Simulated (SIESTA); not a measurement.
**LaAs: 7 runs along one coordinate**

System: LaAs (Fm-3m, 2 atoms in the cell).
Method: Kohn-Sham DFT of a periodic cell, PBE, PseudoDojo 0.4 standard, converted to PSML, no spin polarisation (SIESTA 5.4.2).

The 7 runs differ only in the geometry, by an even scaling of the cell at fixed fractional positions. The structure derives from an entry of the Crystallography Open Database.

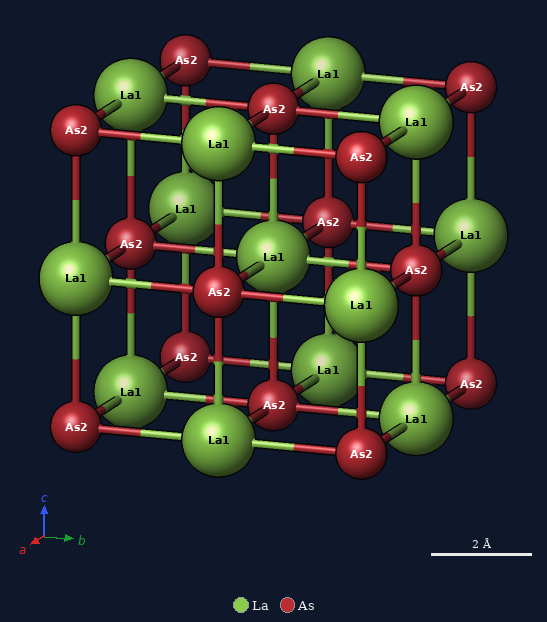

Figure 1. The structure of run 4 (ball-and-stick view of the cell 4 times as large as that of the calculation, set on its symmetry axes, seen slightly off an axis; atoms are numbered from 1 in the order of the input).

## Input of run 4
```
SystemName                      LaAs
SystemLabel                     LaAs
NumberOfSpecies                 2
NumberOfAtoms                   2
%block ChemicalSpeciesLabel
  1  57 La
  2  33 As
%endblock ChemicalSpeciesLabel

LatticeConstant                 1.0 Ang
%block LatticeVectors
     0.0000000000     3.0755000000     3.0755000000
     3.0755000000     0.0000000000     3.0755000000
     3.0755000000     3.0755000000     0.0000000000
%endblock LatticeVectors
AtomicCoordinatesFormat         Fractional
%block AtomicCoordinatesAndAtomicSpecies
     0.5000000000     0.5000000000     0.5000000000  1  La
     0.0000000000     0.0000000000     0.0000000000  2  As
%endblock AtomicCoordinatesAndAtomicSpecies

%block kgrid.MonkhorstPack
    8   0   0  0.0
    0   8   0  0.0
    0   0   8  0.0
%endblock kgrid.MonkhorstPack
XC.Functional                   GGA
XC.Authors                      PBE
PAO.BasisSize                   DZP
PAO.EnergyShift                 0.003 Ry
Mesh.Cutoff                     800 Ry
OccupationFunction              FD
ElectronicTemperature           0.05 eV
MaxSCFIterations                120
SCF.MustConverge                false
SCF.Mixer.Method                Pulay
SCF.Mixer.Weight                0.25
SCF.Mixer.History               8
SCF.DM.Tolerance                5.0e-05
SCF.H.Tolerance                 1.0e-03 eV
WriteForces                     true
Charge.Mulliken                 end
Charge.Hirshfeld                end
Charge.Voronoi                  end
SaveRho                         true
SaveElectrostaticPotential      true
%block PAO.Basis
  La 5
  n=5 0 2
    4.181 0.000
  n=6 0 2
    9.500 0.000
  n=5 1 2
    4.927 0.000
  n=6 1 1
    9.500
  n=5 2 2
    8.496 0.000
  As 4
  n=4 0 2
    5.512 0.000
  n=4 1 2
    7.356 0.000
  n=3 2 2
    2.890 0.000
  n=4 2 1
    7.356
%endblock PAO.Basis
```

Command:
```bash
siesta < LaAs.fdf > LaAs.out 2>&1
```

Run 3 has the same physical settings and fractional positions; its lattice vectors (Å) are:
```
   0.000000    3.054858    3.054858
   3.054858    0.000000    3.054858
   3.054858    3.054858    0.000000
```

## Results, with one run withheld

```csv
run,volume per atom (Å³),"free energy per atom, from the lowest run given (meV)",pressure (GPa)
1,27.345,59.24,7.60
2,27.927,34.94,5.75
3,28.508,?,?
4,29.090,6.94,2.37
5,29.672,0.89,0.95
6,30.254,0.00,−0.41
7,30.836,3.63,−1.55
```

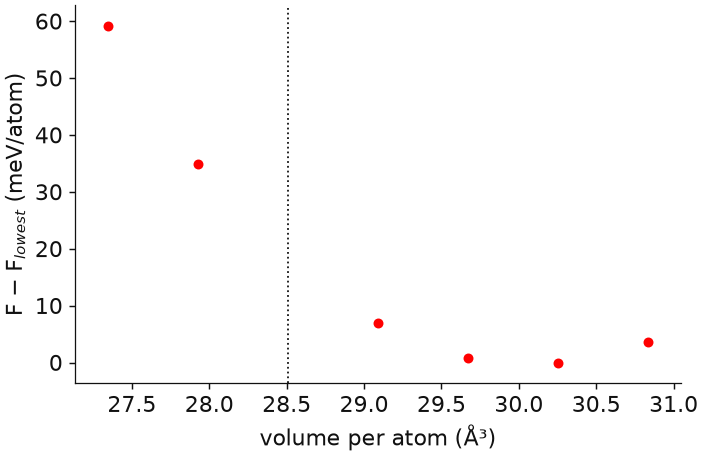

Figure 2. Free energy per atom of the runs given; the dotted line marks run 3.

Fit the runs given and predict run 3.

A cubic polynomial in V^(−2/3) (the Birch–Murnaghan form), fitted to the 6 runs given, misses them by at most 0.23 meV per atom. With x = V^(−2/3) − 0.10559 Å⁻², it reads F = 5.9443 + 5569.7 x + 1.2935e+06 x² + 5.3029e+06 x³ (meV per atom). At run 3 it gives 17.87 meV per atom, and the run itself gives 18.01. The slope of the fit gives a pressure −dF/dV of 3.88 GPa there, and the run prints 3.83 GPa. The fit has its minimum at 30.073 Å³ per atom, where V d²F/dV² gives 63.7 GPa: the bulk modulus at this level, since symmetry fixes the shape and the positions.

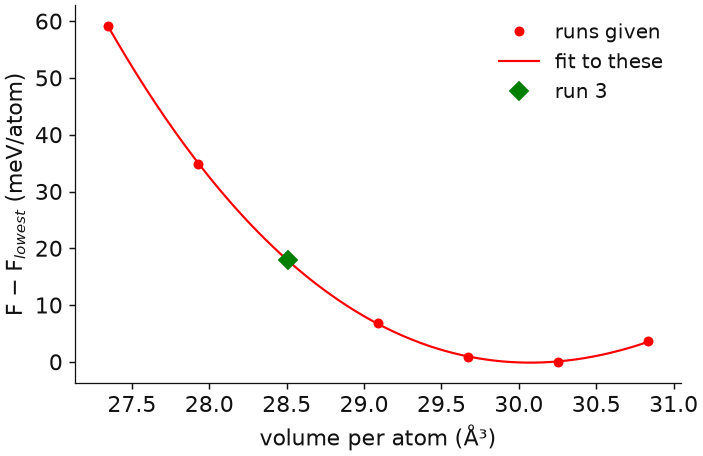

Figure 3. The fit and the withheld run.

## Some lines of the output (run 3)
```
[...]
outcell: Cell volume (Ang**3)        :     57.0169
stepf: Fermi-Dirac step function
siesta: Etot    =     -3843.288893
siesta: FreeEng =     -3843.290618
        iscf     Eharris(eV)        E_KS(eV)     FreeEng(eV)     dDmax    Ef(eV) dHmax(eV)
siesta: E_KS(eV) =            -3843.6517
siesta: E_KS - E_eggbox =     -3843.6517
siesta: Etot    =     -3843.651675
siesta: FreeEng =     -3843.654029
siesta:         Fermi =      -5.969099
siesta: Cell volume =         57.016856 Ang**3
    Orbital volume contribution        =           3.316349 eV
```

Notes: Points of doubt noted for this run: mulliken charges of long orbitals. With a small basis of atomic orbitals these values can differ much from converged plane-wave results.

Cost: 7 timed runs behind this (PBE single point; inputs of 2 atoms) took 51 to 64 s of wall time each (median 55 s), on one thread of Arm Neoverse V2. The hosts were shared with other jobs, which can slow a run.
